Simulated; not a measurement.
## Charge state −1 of V_O in SnO2 (P4_2/mnm)

How does the lattice of SnO2 (P4_2/mnm) respond to V_O at charge −1, and which states lie at the filling edge? The model is a cell of 72 host atoms with 1 O taken out.

Program: an electronic-structure code. Level of theory: plane-wave PAW DFT, r2SCAN; relaxation and single points of a defect supercell at fixed charge in a uniform background. Results are calculated unless marked as measured.

### 1. The structure

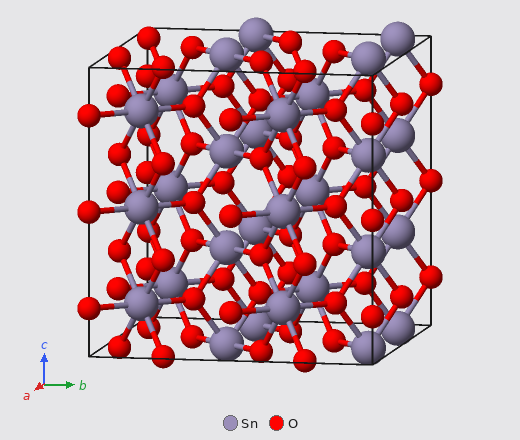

Start, viewed slightly off an axis; tin purple, oxygen red. Bonds to atoms that aren't drawn are left out. Some periodic images of atoms are drawn too.

The cell holds 71 atoms: 24 Sn and 47 O. Cell: a = 9.658 Å, b = 9.658 Å, c = 9.746 Å, α = 90.0°, β = 90.0°, γ = 90.0°. It derives from SnO2 (space group P4_2/mnm). Nearest the centre at fractional (0.403, 0.597, 0.500): Sn25 at 2.09 Å, Sn67 at 2.10 Å, Sn61 at 2.10 Å, O44 at 2.65 Å, O70 at 2.96 Å, O64 at 2.96 Å, O18 at 2.96 Å, O12 at 2.96 Å. The cell carries charge −1.

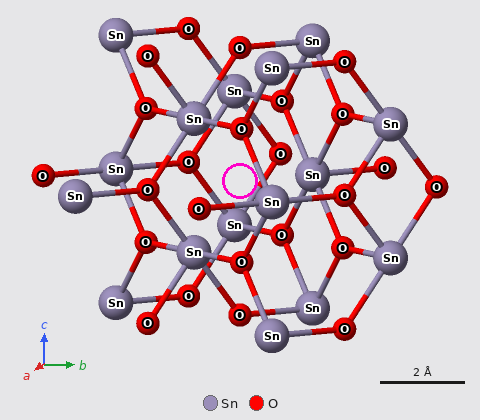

The atoms within 5 Å of the centre. A ring marks the centre wherever it is empty.

Known beforehand: the electronic dielectric constant, (4.60, 4.60, 4.91), and the static one, (13.48, 13.48, 10.42), from a response run on this crystal (DFPT, PBEsol) at that run's own cell.

The relaxed host is scaled by +1.5 % along all axes; the dielectric constants are those of the unstrained host.

The cell's shortest repeat is 9.7 Å.

The run is spin-polarised, with the moment locked to 1 μB.

### 2. Geometry, r2SCAN

Each atom starts 0.05 Å or so off its site in a random direction: a symmetric start keeps its symmetry, and would miss off-centre moves and Jahn–Teller distortions. Forces are taken at one point at (¼, ¼, ¼). The cell holds 1 electron more than the neutral one, with a uniform background that keeps it neutral on the whole. The electron count is odd, so at least one spin is unpaired; this run locks the moment at 1 μB.

qm1_M1.relax/input.yaml

```yaml
crystal:
  lattice:
    - [9.65823562, 0.0, 0.0]
    - [0.0, 9.65823562, 0.0]
    - [0.0, 0.0, 9.74607506]
  atoms:
    - { symbol: Sn, position: [0.25, 0.25, 0.16666667] }
    - { symbol: Sn, position: [0.0, 0.0, 0.0] }
    - { symbol: O, position: [0.09702862, 0.40297138, 0.16666667] }
    - { symbol: O, position: [0.40297138, 0.09702862, 0.16666667] }
    - { symbol: O, position: [0.15297138, 0.15297138, 0.0] }
    - { symbol: O, position: [0.34702862, 0.34702862, 0.0] }
    - { symbol: Sn, position: [0.25, 0.25, 0.5] }
    - { symbol: Sn, position: [0.0, 0.0, 0.33333333] }
    - { symbol: O, position: [0.09702862, 0.40297138, 0.5] }
    - { symbol: O, position: [0.40297138, 0.09702862, 0.5] }
    - { symbol: O, position: [0.15297138, 0.15297138, 0.33333333] }
    - { symbol: O, position: [0.34702862, 0.34702862, 0.33333333] }
    - { symbol: Sn, position: [0.25, 0.25, 0.83333333] }
    - { symbol: Sn, position: [0.0, 0.0, 0.66666667] }
    - { symbol: O, position: [0.09702862, 0.40297138, 0.83333333] }
    - { symbol: O, position: [0.40297138, 0.09702862, 0.83333333] }
    - { symbol: O, position: [0.15297138, 0.15297138, 0.66666667] }
    - { symbol: O, position: [0.34702862, 0.34702862, 0.66666667] }
    - { symbol: Sn, position: [0.25, 0.75, 0.16666667] }
    - { symbol: Sn, position: [0.0, 0.5, 0.0] }
    - { symbol: O, position: [0.09702862, 0.90297138, 0.16666667] }
    - { symbol: O, position: [0.40297138, 0.59702862, 0.16666667] }
    - { symbol: O, position: [0.15297138, 0.65297138, 0.0] }
    - { symbol: O, position: [0.34702862, 0.84702862, 0.0] }
    - { symbol: Sn, position: [0.25, 0.75, 0.5] }
    - { symbol: Sn, position: [0.0, 0.5, 0.33333333] }
    - { symbol: O, position: [0.09702862, 0.90297138, 0.5] }
    - { symbol: O, position: [0.15297138, 0.65297138, 0.33333333] }
    - { symbol: O, position: [0.34702862, 0.84702862, 0.33333333] }
    - { symbol: Sn, position: [0.25, 0.75, 0.83333333] }
    - { symbol: Sn, position: [0.0, 0.5, 0.66666667] }
    - { symbol: O, position: [0.09702862, 0.90297138, 0.83333333] }
    - { symbol: O, position: [0.40297138, 0.59702862, 0.83333333] }
    - { symbol: O, position: [0.15297138, 0.65297138, 0.66666667] }
    - { symbol: O, position: [0.34702862, 0.84702862, 0.66666667] }
    - { symbol: Sn, position: [0.75, 0.25, 0.16666667] }
    - { symbol: Sn, position: [0.5, 0.0, 0.0] }
    - { symbol: O, position: [0.59702862, 0.40297138, 0.16666667] }
    - { symbol: O, position: [0.90297138, 0.09702862, 0.16666667] }
    - { symbol: O, position: [0.65297138, 0.15297138, 0.0] }
    - { symbol: O, position: [0.84702862, 0.34702862, 0.0] }
    - { symbol: Sn, position: [0.75, 0.25, 0.5] }
    - { symbol: Sn, position: [0.5, 0.0, 0.33333333] }
    - { symbol: O, position: [0.59702862, 0.40297138, 0.5] }
    - { symbol: O, position: [0.90297138, 0.09702862, 0.5] }
    - { symbol: O, position: [0.65297138, 0.15297138, 0.33333333] }
    - { symbol: O, position: [0.84702862, 0.34702862, 0.33333333] }
    - { symbol: Sn, position: [0.75, 0.25, 0.83333333] }
    - { symbol: Sn, position: [0.5, 0.0, 0.66666667] }
    - { symbol: O, position: [0.59702862, 0.40297138, 0.83333333] }
    - { symbol: O, position: [0.90297138, 0.09702862, 0.83333333] }
    - { symbol: O, position: [0.65297138, 0.15297138, 0.66666667] }
    - { symbol: O, position: [0.84702862, 0.34702862, 0.66666667] }
    - { symbol: Sn, position: [0.75, 0.75, 0.16666667] }
    - { symbol: Sn, position: [0.5, 0.5, 0.0] }
    - { symbol: O, position: [0.59702862, 0.90297138, 0.16666667] }
    - { symbol: O, position: [0.90297138, 0.59702862, 0.16666667] }
    - { symbol: O, position: [0.65297138, 0.65297138, 0.0] }
    - { symbol: O, position: [0.84702862, 0.84702862, 0.0] }
    - { symbol: Sn, position: [0.75, 0.75, 0.5] }
    - { symbol: Sn, position: [0.5, 0.5, 0.33333333] }
    - { symbol: O, position: [0.59702862, 0.90297138, 0.5] }
    - { symbol: O, position: [0.90297138, 0.59702862, 0.5] }
    - { symbol: O, position: [0.65297138, 0.65297138, 0.33333333] }
    - { symbol: O, position: [0.84702862, 0.84702862, 0.33333333] }
    - { symbol: Sn, position: [0.75, 0.75, 0.83333333] }
    - { symbol: Sn, position: [0.5, 0.5, 0.66666667] }
    - { symbol: O, position: [0.59702862, 0.90297138, 0.83333333] }
    - { symbol: O, position: [0.90297138, 0.59702862, 0.83333333] }
    - { symbol: O, position: [0.65297138, 0.65297138, 0.66666667] }
    - { symbol: O, position: [0.84702862, 0.84702862, 0.66666667] }
  host:
    repeats: [2, 2, 3]
    atoms:
      - { symbol: Sn, position: [0.5, 0.5, 0.5] }
      - { symbol: Sn, position: [0.0, 0.0, 0.0] }
      - { symbol: O, position: [0.19405723, 0.80594277, 0.5] }
      - { symbol: O, position: [0.80594277, 0.19405723, 0.5] }
      - { symbol: O, position: [0.30594277, 0.30594277, 0.0] }
      - { symbol: O, position: [0.69405723, 0.69405723, 0.0] }
total_charge: -1
basis:
  ecutwfc: 500
  xc_grid: 2
hamiltonian:
  xc: r2scan
  pseudopotentials: { kind: paw, paw: { folder: soft_1 } }
kpoints:
  mp_grid: { grid: [1, 1, 1], shift: [0.25, 0.25, 0.25] }
magnetization:
  spin_polarized: true
  initial_magnetization: 1
  spin_locking: { lock_magnetization: hard }
scf:
  occupations: { method: fixed }
  max_iter: 80
output:
  forces: true
  charged_corrections:
    epsilon: [4.6, 4.6, 4.91]
    static_epsilon: [13.48, 13.48, 10.42]
    defect_position: [0.402971, 0.597029, 0.5]
relax:
  f_tol: 0.02
  max_steps: 80
  random_displacement: { amplitude: 0.05, seed: 2669 }
checkpoint:
  write: "../qm1_M1.relax.run"
  compress: false
  write_wavefunctions: true
  write_every: 100000
```

Command:

```
$ dft run input.yaml --threads 4 --pin off --max-ram 15073MiB --backend cpu --events-out ev --progress --plain --runs-dir out
```

Numbers of over 12 decimals in the logs are rounded to 6 here.

What it wrote:

```text
[... repeated set-up lines and file paths are left out, and long positions are rounded to six places ...]
Warning: This run holds its total moment fixed (magnetization.spin_locking.lock_magnetization: hard) and mixes its density by anderson or broyden (scf.mixing.algorithm, typed or taken by auto). [...]
Engine: dft, aarch64-unknown-linux-gnu
Pseudopotentials: kind: paw
Pseudopotential: Sn, paw, valence charge 14, recommended cutoff 500 eV (meta_gga), soft_1/Sn.paw
Pseudopotential: O, paw, valence charge 6, recommended cutoff 500 eV (meta_gga), soft_1/O.paw
Functional definition: r2SCAN
  parameter k0 = 0.174
  parameter k1 = 0.065
  parameter a1 = 4.9479
  exchange = r2scan_x(k0 = k0, k1 = k1, a1 = a1)
  correlation = r2scan_c
Crystal: 71 atoms, lattice volume = 909.129 Å³
Basis set: ecut = 500 eV, 23095 PW (Γ), exchange–correlation on 144×144×144 points (8 copies of the dense FFT grid, shifted against one another)
Bands: 381, of which v1, the nominal top of the filled ones, is band 310 counted from 1 (309 counted from 0)
Symmetry: 1 space group operations
k-points: 1
Non-local potential: Sn, projectors of the file, l = 0: 2, l = 1: 2, l = 2: 2, l = 3: 1
Non-local potential: O, projectors of the file, l = 0: 2, l = 1: 2, l = 2: 1
PAW form: soft (Blöchl's): semilocal exchange-correlation on the pseudo side does not see the compensation charge
PAW frozen core: Sn, regenerated for the run's functional (the file was generated under x = pbe(κ = 0.804, μ = 0.219515), c = pbe(β = 0.066725))
PAW frozen core: O, regenerated for the run's functional (the file was generated under x = pbe(κ = 0.804, μ = 0.219515), c = pbe(β = 0.066725))
PAW one-centre angular grid: Sn, 590 points (default); XC on 160 Gauss nodes
PAW one-centre angular grid: O, 302 points (default); XC on 160 Gauss nodes
Initial density: superposition of atomic densities (chi_scale 0.1, normalization cell, long waves kept (reshape's long-wave potential 0.26 eV rms))
Starting moments: Σ|m| = 1 μB on 71 of 71 sites
Initial wavefunctions: pseudopotential atomic-orbital guess
Functional: x = r2scan, c = r2scan; τ floored in thin density (d = 2e-4 eV/Å³)
SCF iter   1: F=—  HF=-171647.780717 eV  |F-HF|=—  |Δ(HF+E_count)|=         —  Δρ=3.74e-2 (↑3.64e-2 ↓3.74e-2)  dr2=3.97e1  dr2_τ=1.28e0  dr2_m=7.48e-3  M=1.000 μB ∫|m|=1.013 μB  β_m=1.20  ethr=3.10e-3  ⟨swp⟩=4.0  Hψ=2428  notcnv=0  defer=138
preconditioner: auto → Resta (q_TF=auto, 2.559 Å⁻¹)  ε∞=3.2  [insulator: Δε(μ)=0.307 eV  Ē_g=20.577 eV  n_scr=250 (ndim 8)  ℏωp=30.6 eV  f_vac=0.000  ε∞_Penn≈3.2]
spin=Collinear: Resta preconditioning applied to the charge; magnetization (m = ρ↑ − ρ↓) channel mixes plain (no charge-response kernel on spin).
SCF iter   2: F=—  HF=-171645.804434 eV  |F-HF|=—  |Δ(HF+E_count)|=    1.98e0  Δρ=2.47e-2 (↑2.47e-2 ↓2.47e-2)  dr2=1.55e1  dr2_τ=1.16e-1  dr2_m=2.22e-4  M=1.000 μB ∫|m|=1.073 μB  β_m=1.20  ethr=3.10e-3  ⟨swp⟩=3.0  Hψ=1213  notcnv=0  defer=137  κ⁻¹=1.0e0(r=1)
SCF iter   3: F=—  HF=-171646.557023 eV  |F-HF|=—  |Δ(HF+E_count)|=   7.53e-1  Δρ=1.27e-2 (↑1.26e-2 ↓1.27e-2)  dr2=2.92e0  dr2_τ=4.23e-2  dr2_m=1.83e-4  M=1.000 μB ∫|m|=1.104 μB  β_m=1.20  ethr=2.51e-3  ⟨swp⟩=3.0  Hψ=1256  notcnv=0  defer=138  κ⁻¹=9.4e-2(r=2)
SCF iter   4: F=—  HF=-171646.947353 eV  |F-HF|=—  |Δ(HF+E_count)|=   3.90e-1  Δρ=5.68e-3 (↑5.68e-3 ↓5.63e-3)  dr2=4.90e-1  dr2_τ=1.28e-2  dr2_m=8.98e-5  M=1.000 μB ∫|m|=1.100 μB  β_m=1.20  ethr=4.72e-4  ⟨swp⟩=3.0  Hψ=1255  notcnv=0  defer=139  κ⁻¹=1.5e-2(r=3)
SCF iter   5: F=—  HF=-171647.055674 eV  |F-HF|=—  |Δ(HF+E_count)|=   1.08e-1  Δρ=1.26e-3 (↑1.26e-3 ↓1.20e-3)  dr2=3.03e-2  dr2_τ=6.71e-4  dr2_m=4.34e-5  M=1.000 μB ∫|m|=1.093 μB  β_m=1.20  ethr=7.91e-5  ⟨swp⟩=3.0  Hψ=1117  notcnv=0  defer=139  κ⁻¹=3.2e-4(r=4)
SCF iter   6: F=—  HF=-171647.073197 eV  |F-HF|=—  |Δ(HF+E_count)|=   1.75e-2  Δρ=5.36e-4 (↑4.60e-4 ↓5.36e-4)  dr2=3.69e-3  dr2_τ=1.14e-4  dr2_m=1.02e-4  M=1.000 μB ∫|m|=1.094 μB  β_m=1.20  ethr=4.90e-6  ⟨swp⟩=2.5  Hψ=1182  notcnv=0  defer=139  κ⁻¹=1.1e-4(r=5)
SCF iter   7: F=—  HF=-171647.076837 eV  |F-HF|=—  |Δ(HF+E_count)|=   3.64e-3  Δρ=2.32e-4 (↑2.32e-4 ↓2.28e-4)  dr2=9.41e-4  dr2_τ=2.43e-5  dr2_m=6.54e-6  M=1.000 μB ∫|m|=1.093 μB  β_m=1.20  ethr=5.96e-7  ⟨swp⟩=2.0  Hψ=1183  notcnv=0  defer=139  κ⁻¹=3.2e-5(r=6)
SCF iter   8: F=—  HF=-171647.077041 eV  |F-HF|=—  |Δ(HF+E_count)|=   2.03e-4  Δρ=9.67e-5 (↑9.67e-5 ↓9.53e-5)  dr2=2.16e-4  dr2_τ=4.11e-6  dr2_m=1.31e-6  M=1.000 μB ∫|m|=1.093 μB  β_m=1.20  ethr=1.52e-7  ⟨swp⟩=2.0  Hψ=1136  notcnv=0  defer=139  κ⁻¹=7.4e-6(r=7)
SCF iter   9: F=—  HF=-171647.077110 eV  |F-HF|=—  |Δ(HF+E_count)|=   6.98e-5  Δρ=2.67e-5 (↑2.66e-5 ↓2.67e-5)  dr2=1.76e-5  dr2_τ=2.87e-7  dr2_m=1.34e-7  M=1.000 μB ∫|m|=1.093 μB  β_m=1.20  ethr=3.50e-8  ⟨swp⟩=2.0  Hψ=1251  notcnv=0  defer=139  κ⁻¹=1.3e-6(r=8)
SCF iter  10: F=-171647.077121 eV  HF=-171647.077122 eV  |F-HF|=8.18e-7  |Δ(HF+E_count)|=   1.16e-5  Δρ=1.58e-5 (↑1.58e-5 ↓1.56e-5)  dr2=3.55e-6  dr2_τ=1.28e-7  dr2_m=1.12e-8  M=1.000 μB ∫|m|=1.093 μB  ethr=1.62e-9  ⟨swp⟩=4.0  Hψ=2223  notcnv=0
SCF 1 converged in 10 iterations: F = -171647.077121 eV  dr2 = 3.55e-6
[...]
NSCF: frozen V_eff on 1 k-points
the band table was solved once a step of the walk had ended and its energy, with any forces and stress, was formed, with the checks that follow a solve (3293 applications of the Hamiltonian). They found nothing against the state; [...]
iter 1 solved again at ethr=7.40e-12 eV; its pass at ethr=3.10e-3 eV (dr2=4.58e-8 eV) is discarded
SCF iter   1: F=—  HF=-171648.411225 eV  |F-HF|=—  |Δ(HF+E_count)|=         —  Δρ=1.81e-6 (↑1.81e-6 ↓1.81e-6)  dr2=4.57e-8  dr2_τ=1.37e-9  dr2_m=2.30e-10  M=1.000 μB ∫|m|=1.107 μB  β_m=1.20  ethr=7.40e-12  ⟨swp⟩=1.0  Hψ=2120  notcnv=0
SCF iter   2: F=-171648.411225 eV  HF=-171648.411225 eV  |F-HF|=3.76e-8  |Δ(HF+E_count)|=   3.13e-8  Δρ=1.35e-6 (↑1.35e-6 ↓1.35e-6)  dr2=2.78e-8  dr2_τ=7.64e-10  dr2_m=8.58e-12  M=1.000 μB ∫|m|=1.107 μB  ethr=7.39e-12  ⟨swp⟩=2.0  Hψ=1389  notcnv=0
SCF 8 converged in 2 iterations: F = -171648.411225 eV  dr2 = 2.78e-8
NSCF: frozen V_eff on 1 k-points
the band table was solved once a step of the walk had ended and its energy, with any forces and stress, was formed, with the checks that follow a solve (2427 applications of the Hamiltonian). They found nothing against the state; [...]
SCF converged after 2 iterations
Stability not checked: this state was not tested for a lower state beside it, because the mixer in use, unlike msr1, does not test its closes by its own steps (another_mixer; see scf.mixing.algorithm and scf.lower_state_search)
Magnetization: 1.0000 μB (310.0000 up, 309.0000 down)
Absolute magnetization: 1.0959 μB (∫|ρ↑−ρ↓|, with the PAW one-centre terms)
Spin contamination: 0.0014 ħ² per cell (⟨S²⟩ above its minimum at these occupations)
Per-site moments (μB) at R_I (Å): [(0.010373, 0.862505), (0.00991862, 0.863394), (0.00514623, 0.862314), [... 68 left out ...]
Free energy (F): -171648.411225 eV
Harris-Foulkes:  -171648.411225 eV  (|F-HF|=3.76e-8)
Internal energy: -171648.411225 eV  (E = F + TS)
E sigma→0 (E₀):  -171648.411225 eV
Fermi energy:    10.861343 (↑ 10.861343, ↓ 9.463598) eV
--- Per-component energies (eV) ---
  E_band       = -2356.386244
  E_kinetic    = 12036.185461
  E_local      = -39510.265215  (includes V_loc(G=0)·N_el)
  E_nonlocal   = 5911.776815
  E_hartree    = 17927.678918
  E_xc         = -6079.640971
  E_vxc        = -6805.547121  (∫ρ·V_xc dr)
  E_paw        = -113333.760092  (= ΣΔE_a)
  E_vpaw       = -10273.136159  (= ΣTr[D̂ρ^β])
  E_aug_tail   = 0.014219  (compensation charges beyond the density's cutoff)
  E_vtau       = 429.227378  (kinetic-family band-sum trace: ∫τ·v_τ [+ j·A + Jᵃ·Aᵃ] dr)
  E_ewald      = -48616.546835
  E_core_change = 16.146476  (= ΣΔE_core)
  E_smearing   = -0.000000  (= −TS)
  E_closure    = 0.000000  (closes the sum)
  E_deformation_potential = -16.778426  (in the stress; not in F)
  Σ components = -171648.411225   (vs F -171648.411225, Δ=0.00e0)
--- Forces (eV/Å), atoms counted from 1 ---
  atom   1  Sn     0.00075013    -0.00004132     0.00270288
  atom   2  Sn     0.00099443     0.00083529     0.00001071
  [... 9 atoms left out ...]
  atom  12  O     -0.00375204    -0.00121333     0.00004216
  [... 5 atoms left out ...]
  atom  18  O     -0.00308962     0.00227997     0.00288280
  [... 6 atoms left out ...]
  atom  25  Sn    -0.00081498     0.00184496    -0.00057658
  [... 2 atoms left out ...]
  atom  28  O      0.00126418     0.00355622     0.00135825
  [... 6 atoms left out ...]
  atom  35  O      0.00115374    -0.00210314     0.00082664
  [... 8 atoms left out ...]
  atom  44  O     -0.00095485    -0.00389573    -0.00066298
  [... 16 atoms left out ...]
  atom  61  Sn     0.00008502     0.00160052     0.00289271
  [... 2 atoms left out ...]
  atom  64  O     -0.00014067     0.00495547    -0.00307161
  [... 2 atoms left out ...]
  atom  67  Sn    -0.00203559    -0.00057855     0.00038368
  [... 2 atoms left out ...]
  atom  70  O     -0.00058349     0.00577535    -0.00054742
  [... 1 atom left out ...]
  max |Σ_I F_I| component: 1.89e-3 eV/Å
--- Charged-cell corrections in eV (Makov–Payne, q = -1.000 e, ε = [13.480, 13.480, 10.420]) ---
  F (periodic)     = -171648.411225  (uncorrected; the corrections below are reported, never added to it)
  E_corr1          = +0.169339  (monopole, q²α_M/2ε̄L, of the cell on which ε is isotropic)
  F Makov-Payne    = -171648.241886  (F + E_corr1; no measured alignment; for a localised charge, not one spread in a band: unchecked)
  no potential alignment in this run, which stands beside a crystal: run the host's input off dft write-host-input, and read the two finished runs by dft place-levels (neither reads a slab, a wire or a sheet, whose cell leaves a vacuum)
--- Band table (eV) ---
  k-point 0 ↑: bands = ["-13.3684", "-13.3556", "-13.3264", "-13.3072", [... 373 left out ...] "19.6206", "19.6409", "19.7160", "19.7592"]
  k-point 0 ↓: bands = ["-13.3593", "-13.3479", "-13.3177", "-13.2963", [... 373 left out ...] "19.6552", "19.6766", "19.7520", "19.7963"]
--- Relaxed structure (7 steps of the walk, 6 accepted, 0 SCFs on fresh bases) ---
  F+E_penalty+E_count = -171648.41122535 eV   max|allowed force component| = 7.361e-3 eV/Å
  atoms:
    - { symbol: Sn, position: [0.250409, 0.249245, 0.166612] }
    - { symbol: Sn, position: [0.000836, -0.000855, 8.442824095505471e-5] }
    [... 9 atoms left out ...]
    - { symbol: O, position: [0.344824, 0.345222, 0.334620] }
    [... 5 atoms left out ...]
    - { symbol: O, position: [0.345357, 0.344550, 0.665721] }
    [... 6 atoms left out ...]
    - { symbol: Sn, position: [0.243141, 0.756865, 0.500115] }
    [... 2 atoms left out ...]
    - { symbol: O, position: [0.156685, 0.650677, 0.335251] }
    [... 6 atoms left out ...]
    - { symbol: O, position: [0.349240, 0.843398, 0.664960] }
    [... 8 atoms left out ...]
    - { symbol: O, position: [0.601271, 0.398896, 0.500040] }
    [... 16 atoms left out ...]
    - { symbol: Sn, position: [0.498258, 0.501728, 0.337609] }
    [... 2 atoms left out ...]
    - { symbol: O, position: [0.655387, 0.654630, 0.334444] }
    [... 2 atoms left out ...]
    - { symbol: Sn, position: [0.498112, 0.501914, 0.662392] }
    [... 2 atoms left out ...]
    - { symbol: O, position: [0.654879, 0.655163, 0.665571] }
    [... 1 atom left out ...]
```

Wall time 7.2 min (4 threads of Arm Neoverse V2, shared host); peak memory 5 GiB; 28 min of CPU time.

(Part 1 of 2 ends here.)

[Logs are printed without paths, hosts, clocks, repeated set-up lines and the standing remarks that a program may print on its own settings, such as how far it seeks lower states.]

[Hosts, paths, dates, database ids (printed as entryN), source tags and the programs' standing remarks are cut or masked in the printed files.]

[A defect's name tells the site on which it was built; relaxed atoms can leave that site.]

[For some hosts the program warned that the k-mesh of the response run may be too coarse for force constants and the static dielectric constant; such warnings are not shown here.]
